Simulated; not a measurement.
# C (Fd-3m): N_C, q = −1

Wanted: the geometry of N_C at charge −1 in C (Fd-3m), and the states that it brings. We take a cell of 216 host atoms with 1 C taken out and 1 N put in.

Main program and level: unnamed code; plane-wave PAW DFT, PBEsol and HSE06; relaxation and single points of a defect supercell at fixed charge in a uniform background.

## Step 1: The structure

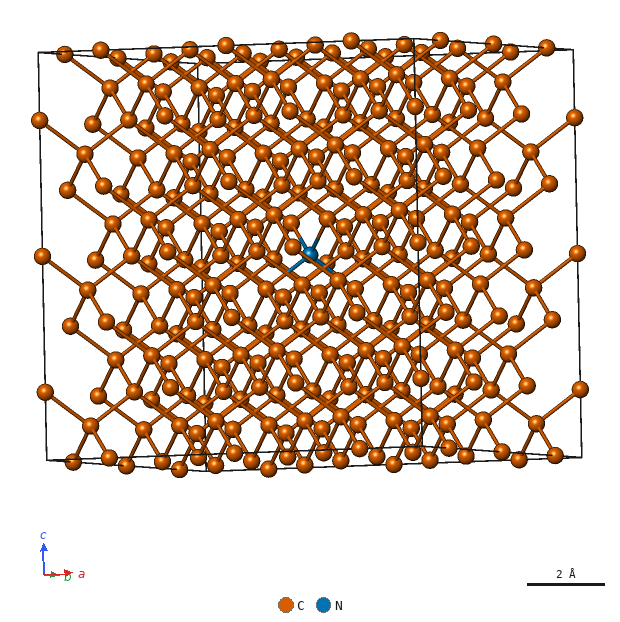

The starting structure, seen slightly off an axis (carbon orange, nitrogen blue). Some periodic images of atoms are drawn too.

The cell holds 216 atoms: 215 C and 1 N. Its edges and angles: a = 10.636 Å, b = 10.636 Å, c = 10.636 Å, α = 90.0°, β = 90.0°, γ = 90.0°. It derives from C (space group Fd-3m). Nearest the centre at fractional (0.417, 0.417, 0.417): N109 at 0.00 Å, C106 at 1.54 Å, C108 at 1.54 Å, C107 at 1.54 Å, C105 at 1.54 Å, C40 at 2.51 Å, C86 at 2.51 Å, C39 at 2.51 Å. The cell carries charge −1.

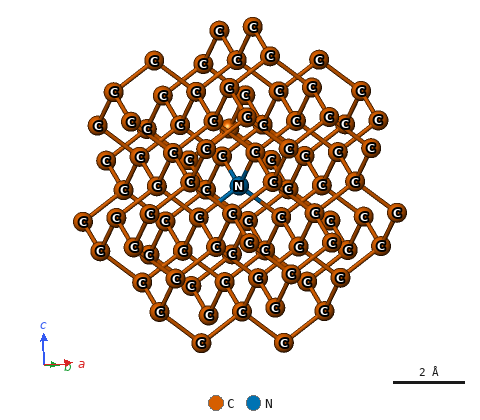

The atoms within 5 Å of the centre.

Screening for the image-charge correction: ε∞ = 5.87, ε0 = 5.87, from a response run on this crystal (DFPT, PBEsol) at that run's own cell.

The cell's shortest repeat is 10.6 Å.

## Step 2: Geometry, PBEsol

Each atom starts 0.05 Å or so off its site in a random direction: a symmetric start keeps its symmetry, and would miss off-centre moves and Jahn–Teller distortions. Forces are taken at one point at (¼, ¼, ¼). The cell holds 1 electron more than the neutral one, with a uniform background that keeps it neutral on the whole.

The input, qm1.relax/input.yaml:

```yaml
crystal:
  lattice:
    - [3.54539144, 0.0, 0.0]
    - [0.0, 3.54539144, 0.0]
    - [0.0, 0.0, 3.54539144]
  atoms:
    - { symbol: C, position: [0.0, 0.0, 0.0] }
    - { symbol: C, position: [0.0, 0.5, 0.5] }
    - { symbol: C, position: [0.5, 0.0, 0.5] }
    - { symbol: C, position: [0.5, 0.5, 0.0] }
    - { symbol: C, position: [0.25, 0.25, 0.25] }
    - { symbol: C, position: [0.25, 0.75, 0.75] }
    - { symbol: C, position: [0.75, 0.25, 0.75] }
    - { symbol: C, position: [0.75, 0.75, 0.25] }
  supercell: [3, 3, 3]
  defects: [{ substitution: { at: 108, symbol: "N" } }]
total_charge: -1
basis:
  ecutwfc: 420
  xc_grid: 2
hamiltonian:
  xc: pbesol
kpoints:
  mp_grid: { grid: [1, 1, 1], shift: [0.25, 0.25, 0.25] }
scf:
  occupations: { method: fixed }
  max_iter: 100
output:
  forces: true
  charged_corrections:
    epsilon: 5.87
    static_epsilon: 5.87
    defect_position: [0.416667, 0.416667, 0.416667]
relax:
  f_tol: 0.02
  max_steps: 60
  random_displacement: { amplitude: 0.05, seed: 11 }
checkpoint:
  write: "../qm1.relax.run"
  compress: false
  write_wavefunctions: true
  write_every: 100000
```

Command:

```
$ dft run input.yaml --threads 10 --pin off --max-ram 65945MiB --backend cuda --events-out ev --progress --plain --runs-dir out
```

Numbers of over 12 decimals in the logs are rounded to 6 here.

Output:

```text
[... repeated set-up lines and file paths are left out, and long positions are rounded to six places ...]
Engine: dft, x86_64-unknown-linux-gnu
Pseudopotentials: kind: paw
Pseudopotential: C, paw, valence charge 4, recommended cutoff 420 eV (normal), C.paw
Pseudopotential: N, paw, valence charge 5, recommended cutoff 420 eV (normal), N.paw
Functional definition: PBEsol
  exchange = pbesol_x
  correlation = pbesol_c
device memory: the entry about to start is reckoned to put 6.3 GiB on a device that reports 78.6 GiB free
GPU FFT provider: cuFFT
GPU libraries: cuBLAS 13.8.2, cuFFT 12.4.0, cuSOLVER 12.3.4
Crystal: 216 atoms, lattice volume = 1203.251 Å³
Basis set: ecut = 420 eV, 23583 PW (Γ), exchange–correlation on 144×144×144 points (8 copies of the dense FFT grid, shifted against one another)
Bands: 649, of which v1, the nominal top of the filled ones, is band 433 counted from 1 (432 counted from 0)
Symmetry: 1 space group operations
k-points: 1
Non-local potential: C, projectors of the file, l = 0: 2, l = 1: 2, l = 2: 1
Non-local potential: N, projectors of the file, l = 0: 2, l = 1: 2, l = 2: 1
PAW form: soft (Blöchl's): semilocal exchange-correlation on the pseudo side does not see the compensation charge
PAW frozen core: C, regenerated for the run's functional, and the local potential with it (the file was generated under x = pbe(κ = 0.804, μ = 0.219515), c = pbe(β = 0.066725))
PAW frozen core: N, regenerated for the run's functional, and the local potential with it (the file was generated under x = pbe(κ = 0.804, μ = 0.219515), c = pbe(β = 0.066725))
PAW one-centre angular grid: C, 110 points (default); XC on 64 Gauss nodes
PAW one-centre angular grid: N, 110 points (default); XC on 64 Gauss nodes
Initial density: superposition of atomic densities (neutral atoms scaled as one to the charged cell's electrons: chi_scale 0, normalization atom), corrected by the library's trained network
Initial wavefunctions: pseudopotential atomic-orbital guess
GPU buffer pool allocated for 373248 grid points (all kernels)
GPU transforms: local potential and band sums: pruned to the plane-wave sphere, on 72×72×72
Functional: x = pbesol(κ = 0.804, μ = 0.123457), c = pbesol(β = 0.046)
SCF iter   1: F=—  HF=-53378.493711 eV  |F-HF|=—  |Δ(HF+E_count)|=         —  Δρ=9.78e-3  dr2=1.90e0  ethr=1.77e-3  ⟨swp⟩=4.0  Hψ=2176  notcnv=0  defer=207
preconditioner: auto → Resta (q_TF=auto, 2.583 Å⁻¹)  ε∞=4.4  [insulator: Δε(μ)=0.259 eV  Ē_g=17.128 eV  n_scr=364 (ndim 8)  ℏωp=31.5 eV  f_vac=0.000  ε∞_Penn≈4.4]
SCF iter   2: F=—  HF=-53378.176096 eV  |F-HF|=—  |Δ(HF+E_count)|=   3.18e-1  Δρ=4.59e-3  dr2=2.11e-1  ethr=2.19e-4  ⟨swp⟩=2.0  Hψ=1092  notcnv=0  defer=214
SCF iter   3: F=—  HF=-53378.130634 eV  |F-HF|=—  |Δ(HF+E_count)|=   4.55e-2  Δρ=2.24e-3  dr2=5.43e-2  ethr=2.43e-5  ⟨swp⟩=2.0  Hψ=878  notcnv=0  defer=214
SCF iter   4: F=—  HF=-53378.117978 eV  |F-HF|=—  |Δ(HF+E_count)|=   1.27e-2  Δρ=3.37e-4  dr2=1.14e-3  ethr=6.27e-6  ⟨swp⟩=2.0  Hψ=878  notcnv=0  defer=214
SCF iter   5: F=—  HF=-53378.123939 eV  |F-HF|=—  |Δ(HF+E_count)|=   5.96e-3  Δρ=1.23e-4  dr2=1.32e-4  ethr=1.32e-7  ⟨swp⟩=2.0  Hψ=1082  notcnv=0  defer=209
SCF iter   6: F=—  HF=-53378.123983 eV  |F-HF|=—  |Δ(HF+E_count)|=   4.42e-5  Δρ=3.31e-5  dr2=1.28e-5  ethr=1.53e-8  ⟨swp⟩=2.0  Hψ=876  notcnv=0  defer=209
SCF iter   7: F=-53378.123985 eV  HF=-53378.123985 eV  |F-HF|=7.11e-8  |Δ(HF+E_count)|=   1.90e-6  Δρ=6.80e-6  dr2=4.40e-7  ethr=1.15e-9  ⟨swp⟩=3.0  Hψ=1519  notcnv=0
SCF 1 converged in 7 iterations: F = -53378.123985 eV  dr2 = 4.40e-7
  greatest PAW one-centre occupation: 0.816 electrons in one spin orbital (limit 2), on the N atom at site 108 (counted from 0), in its partial waves of l = 0
relax step   1: F+E_penalty+E_count = -53378.12398519 eV  Δ(F+E_penalty+E_count) = +0.000e0 eV  max|allowed force component| = 3.586e0 eV/Å  Δτ_max = 0.0000 Å  (7 SCF iters, dr2 threshold 1.00e-5 eV, accepted)
[... the SCF cycles and remarks between the steps are left out from here to the last step ...]
relax step   2: F+E_penalty+E_count = -53387.74816192 eV  Δ(F+E_penalty+E_count) = -9.624e0 eV  max|allowed force component| = 1.945e0 eV/Å  Δτ_max = 0.0622 Å  (6 SCF iters, dr2 threshold 1.00e-4 eV, accepted)
relax step   3: F+E_penalty+E_count = -53390.06265375 eV  Δ(F+E_penalty+E_count) = -2.314e0 eV  max|allowed force component| = 3.357e-1 eV/Å  Δτ_max = 0.0800 Å  (6 SCF iters, dr2 threshold 1.00e-4 eV, accepted)
relax step   4: F+E_penalty+E_count = -53390.08500959 eV  Δ(F+E_penalty+E_count) = -2.236e-2 eV  max|allowed force component| = 4.658e-1 eV/Å  Δτ_max = 0.0251 Å  (5 SCF iters, dr2 threshold 7.04e-6 eV, accepted)
relax step   5: F+E_penalty+E_count = -53390.14132339 eV  Δ(F+E_penalty+E_count) = -5.631e-2 eV  max|allowed force component| = 3.135e0 eV/Å  Δτ_max = 0.1840 Å  (7 SCF iters, dr2 threshold 1.36e-5 eV, accepted)
relax step   6: F+E_penalty+E_count = -53390.24442713 eV  Δ(F+E_penalty+E_count) = -1.031e-1 eV  max|allowed force component| = 1.525e0 eV/Å  Δτ_max = 0.0993 Å  (6 SCF iters, dr2 threshold 1.00e-4 eV, accepted)
relax step   7: F+E_penalty+E_count = -53391.01807376 eV  Δ(F+E_penalty+E_count) = -7.736e-1 eV  max|allowed force component| = 2.818e0 eV/Å  Δτ_max = 0.1452 Å  (5 SCF iters, dr2 threshold 1.00e-4 eV, accepted)
relax step   8: F+E_penalty+E_count = -53390.67170059 eV  Δ(F+E_penalty+E_count) = +3.464e-1 eV  max|allowed force component| = 3.806e0 eV/Å  Δτ_max = 0.1949 Å  (5 SCF iters, dr2 threshold 1.00e-4 eV, rejected (line search))
relax step   9: F+E_penalty+E_count = -53391.30537115 eV  Δ(F+E_penalty+E_count) = -2.873e-1 eV  max|allowed force component| = 8.000e-1 eV/Å  Δτ_max = 0.0974 Å  (7 SCF iters, accepted)
relax step  10: F+E_penalty+E_count = -53391.32758360 eV  Δ(F+E_penalty+E_count) = -2.221e-2 eV  max|allowed force component| = 1.246e-1 eV/Å  Δτ_max = 0.0273 Å  (4 SCF iters, dr2 threshold 5.16e-5 eV, accepted)
relax step  11: F+E_penalty+E_count = -53391.33037247 eV  Δ(F+E_penalty+E_count) = -2.789e-3 eV  max|allowed force component| = 4.222e-2 eV/Å  Δτ_max = 0.0054 Å  (5 SCF iters, dr2 threshold 9.70e-7 eV, accepted)
SCF iter   1: F=—  HF=-53391.327270 eV  |F-HF|=—  |Δ(HF+E_count)|=         —  Δρ=1.90e-4  dr2=2.50e-4  ethr=2.89e-7  ⟨swp⟩=5.0  Hψ=1207  notcnv=0  defer=214
SCF iter   2: F=—  HF=-53391.327222 eV  |F-HF|=—  |Δ(HF+E_count)|=   4.76e-5  Δρ=9.28e-5  dr2=4.83e-5  ethr=2.88e-8  ⟨swp⟩=2.0  Hψ=705  notcnv=0  defer=204
SCF iter   3: F=—  HF=-53391.331016 eV  |F-HF|=—  |Δ(HF+E_count)|=   3.79e-3  Δρ=1.93e-5  dr2=3.50e-6  ethr=5.58e-9  ⟨swp⟩=2.0  Hψ=877  notcnv=0  defer=204
SCF iter   4: F=—  HF=-53391.331015 eV  |F-HF|=—  |Δ(HF+E_count)|=   7.54e-7  Δρ=4.87e-6  dr2=1.96e-7  ethr=4.04e-10  ⟨swp⟩=3.0  Hψ=880  notcnv=0  defer=204
SCF iter   5: F=-53391.331015 eV  HF=-53391.331015 eV  |F-HF|=9.55e-9  |Δ(HF+E_count)|=   1.98e-8  Δρ=1.45e-6  dr2=2.31e-8  ethr=1.15e-11  ⟨swp⟩=4.0  Hψ=1567  notcnv=0
SCF 12 converged in 5 iterations: F = -53391.331015 eV  dr2 = 2.31e-8
relax step  12: F+E_penalty+E_count = -53391.33101484 eV  Δ(F+E_penalty+E_count) = -6.424e-4 eV  max|allowed force component| = 1.386e-2 eV/Å  Δτ_max = 0.0013 Å  (5 SCF iters, accepted)
NSCF: frozen V_eff on 1 k-points
the band table was solved once a step of the walk had ended and its energy, with any forces and stress, was formed, with the checks that follow a solve (3521 applications of the Hamiltonian). They found nothing against the state; [...]
SCF converged after 5 iterations
Free energy (F): -53391.331015 eV
Harris-Foulkes:  -53391.331015 eV  (|F-HF|=9.55e-9)
Internal energy: -53391.331015 eV  (E = F + TS)
E sigma→0 (E₀):  -53391.331015 eV
Fermi energy:    16.992873 eV
--- Per-component energies (eV) ---
  E_band       = 3896.521842
  E_kinetic    = 20076.144352
  E_local      = -13137.692466  (includes V_loc(G=0)·N_el)
  E_nonlocal   = 5814.736564
  E_hartree    = 2862.522066
  E_xc         = -10506.724560
  E_vxc        = -13087.683797  (∫ρ·V_xc dr)
  E_paw        = -20632.727930  (= ΣΔE_a)
  E_vpaw       = -1494.027903  (= ΣTr[D̂ρ^β])
  E_aug_tail   = 0.001881  (compensation charges beyond the density's cutoff)
  E_ewald      = -37872.155630
  E_core_change = 4.564708  (= ΣΔE_core)
  E_smearing   = -0.000000  (= −TS)
  E_closure    = -0.000000  (closes the sum)
  E_deformation_potential = -21.947134  (in the stress; not in F)
  Σ components = -53391.331015   (vs F -53391.331015, Δ=0.00e0)
--- Forces (eV/Å), atoms counted from 1 ---
  atom   1  C      0.00003295    -0.00092594    -0.00069631
  atom   2  C     -0.00017432    -0.00032337     0.00054142
  [... 13 atoms left out ...]
  atom  16  C      0.00124589    -0.00136714    -0.00064134
  [... 14 atoms left out ...]
  atom  31  C      0.00019313    -0.00125796    -0.00109393
  [... 8 atoms left out ...]
  atom  40  C      0.00014877     0.00165692    -0.00581415
  [... 45 atoms left out ...]
  atom  86  C      0.00077704    -0.00038072    -0.00135850
  [... 1 atom left out ...]
  atom  88  C      0.00551307    -0.00561961    -0.00101331
  [... 16 atoms left out ...]
  atom 105  C     -0.01085110    -0.00105320    -0.00220030
  atom 106  C      0.00156496    -0.00522703    -0.00730826
  atom 107  C      0.00219101    -0.00777956     0.00824238
  atom 108  C     -0.00488602     0.01149564    -0.00172816
  atom 109  N      0.00249209     0.01385980    -0.00596186
  [... 107 atoms left out ...]
  max |Σ_I F_I| component: 3.52e-5 eV/Å
--- Charged-cell corrections in eV (Makov–Payne, q = -1.000 e, ε = 5.870) ---
  F (periodic)     = -53391.331015  (uncorrected; the corrections below are reported, never added to it)
  E_corr1          = +0.327192  (monopole, q²α_M/2εL)
  F Makov-Payne    = -53391.003823  (F + E_corr1; no measured alignment; for a localised charge, not one spread in a band: unchecked)
  no potential alignment in this run, which stands beside a crystal: run the host's input off dft write-host-input, and read the two finished runs by dft place-levels (neither reads a slab, a wire or a sheet, whose cell leaves a vacuum)
--- Band table (eV) ---
  k-point 0: bands = ["-8.0517", "-7.6671", "-7.4809", "-7.4470", [... 641 left out ...] "24.1005", "24.1149", "24.1325", "24.1561"]
--- Relaxed structure (12 steps of the walk, 11 accepted, 0 SCFs on fresh bases) ---
  F+E_penalty+E_count = -53391.33101484 eV   max|allowed force component| = 1.386e-2 eV/Å
  atoms:
    - { symbol: C, position: [-0.000264, -0.000195, 0.000120] }
    - { symbol: C, position: [0.000302, 0.166473, 0.166787] }
    [... 13 atoms left out ...]
    - { symbol: C, position: [0.251911, 0.251528, 0.417282] }
    [... 14 atoms left out ...]
    - { symbol: C, position: [0.251917, 0.416967, 0.251848] }
    [... 8 atoms left out ...]
    - { symbol: C, position: [0.247751, 0.584829, 0.420760] }
    [... 45 atoms left out ...]
    - { symbol: C, position: [0.415877, 0.251468, 0.581143] }
    [... 1 atom left out ...]
    - { symbol: C, position: [0.586072, 0.246675, 0.415799] }
    [... 16 atoms left out ...]
    - { symbol: C, position: [0.338763, 0.330899, 0.331225] }
    - { symbol: C, position: [0.316979, 0.515116, 0.515437] }
    - { symbol: C, position: [0.502054, 0.330825, 0.494208] }
    - { symbol: C, position: [0.502067, 0.493869, 0.331137] }
    - { symbol: N, position: [0.434825, 0.398420, 0.398773] }
    [... 107 atoms left out ...]
```

Wall time 20 s (1 × NVIDIA H100 80GB HBM3 with 10 threads of AMD EPYC 7R13 (Zen 3), shared host); peak memory 2 GiB.

Step by step:

| step | energy less that of the first step (eV) | largest force component (eV/Å) |
| --- | --- | --- |
| 1 | 0.0000 | 3.5856 |
| 2 | -9.6242 | 1.9451 |
| 3 | -11.9387 | 0.3357 |
| 4 | -11.9610 | 0.4658 |
| 5 | -12.0173 | 3.1349 |
| 6 | -12.1204 | 1.5250 |
| 7 | -12.8941 | 2.8176 |
| 8 | -12.5477 | 3.8063 |
| 9 | -13.1814 | 0.8000 |
| 10 | -13.2036 | 0.1246 |
| 11 | -13.2064 | 0.0422 |
| 12 | -13.2070 | 0.0139 |

Relaxation step 8 was tried and not accepted.

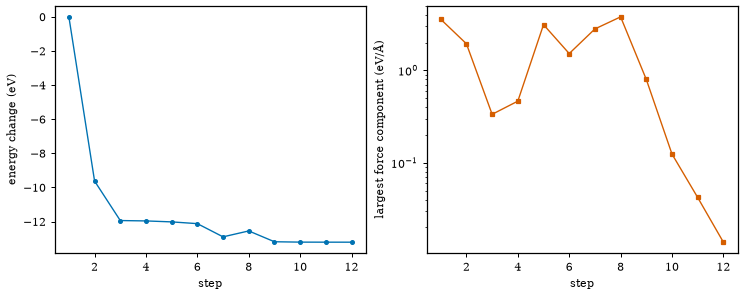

Energy and largest force along the relaxation.

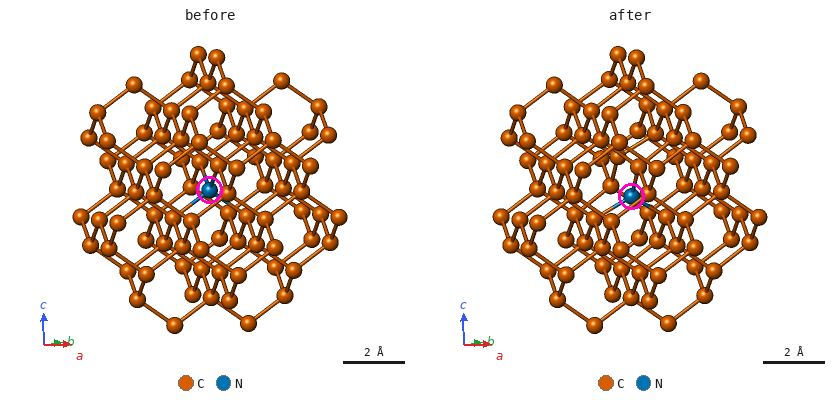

Before and after: the atoms that start within 5 Å of the centre. N109, which moves most, is ringed if it is among them.

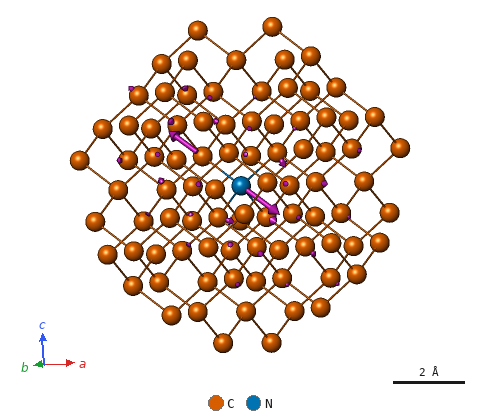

Displacements in the relaxation from the typed sites near the centre, exaggerated, the mean shift taken out; the longest in the cell stands for 0.33 Å.

The atoms that moved most (Å, from the sites as typed, ahead of the random displacement, the mean shift of all atoms taken out):

| atom | dx | dy | dz | length |
| --- | --- | --- | --- | --- |
| N109 | 0.196 | -0.191 | -0.190 | 0.334 |
| C106 | -0.171 | 0.164 | 0.164 | 0.288 |
| C108 | 0.025 | -0.062 | -0.023 | 0.071 |
| C107 | 0.025 | -0.023 | -0.062 | 0.071 |
| C105 | 0.061 | -0.023 | -0.023 | 0.069 |
| C40 | -0.021 | 0.019 | 0.043 | 0.052 |
| C110 | -0.044 | 0.019 | 0.019 | 0.052 |
| C39 | -0.021 | 0.043 | 0.019 | 0.052 |

The largest force component ends at 0.0139 eV/Å, within the tolerance of 0.02 eV/Å. The energy fell by 13.21 eV, counted from the randomly displaced start.

Neighbours of N109 at the end:

| atom | distance (Å) |
| --- | --- |
| C107 | 1.435 |
| C108 | 1.435 |
| C105 | 1.441 |
| C106 | 2.157 |
| C88 | 2.286 |
| C103 | 2.287 |
| C78 | 2.290 |
| C111 | 2.496 |
| C112 | 2.497 |
| C86 | 2.499 |
| C102 | 2.500 |
| C16 | 2.503 |
| C31 | 2.503 |

Among the bonds that opened: C106–N109 1.54 to 2.16 Å.

(Continued in part 2 of 2.)

[Logs are printed without paths, hosts, clocks, repeated set-up lines and the standing remarks that a program may print on its own settings, such as how far it seeks lower states.]

[Hosts, paths, dates, database ids (printed as entryN), source tags and the programs' standing remarks are cut or masked in the printed files.]

[A defect's name tells the site on which it was built; relaxed atoms can leave that site.]

[For some hosts the program warned that the k-mesh of the response run may be too coarse for force constants and the static dielectric constant; such warnings are not shown here.]
